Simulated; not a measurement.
System: rocksalt NaCl, space group Fm-3m, 2 atoms in the primitive cell, in a cell relaxed beforehand; cubic a = 5.608 Å. Here all lengths are changed by ±0.5 %, and the atoms are carried along without relaxing. Computed with an electronic-structure code: r2SCAN, all-electron LAPW, no spin polarisation, no spin-orbit coupling, 8×8×8 k mesh, fixed occupations.

Unstrained, the conduction levels that are followed lie 5.97 eV (Γ), 7.95 eV (L) and 8.42 eV (X) above the valence top at Γ.

> How will the band edges respond?

For each 1 % of strain: −127 meV at Γ, −55 meV at L and −84 meV at X. Over dlnV = 3 % that gives deformation potentials of −4.2 eV at Γ, −1.8 eV at L and −2.8 eV at X, against the valence top.

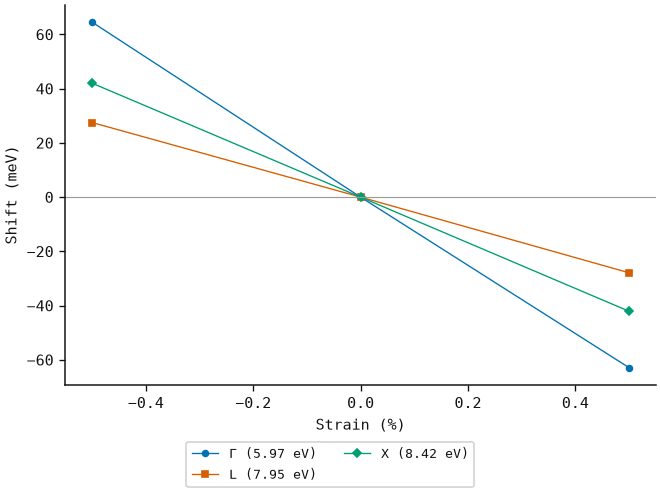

Shifts of the lowest conduction level at the points named, against the centre of the valence top at Γ (unstrained energies in the legend).

LDA, GGA and most meta-GGA functionals understate gaps.

Cost: 3 timed runs behind this (inputs of 2 atoms) took 2.5 to 2.6 s of wall time each, on one thread of AMD EPYC 9R45 (Zen 5). The hosts were shared with other jobs. The program was a development build.
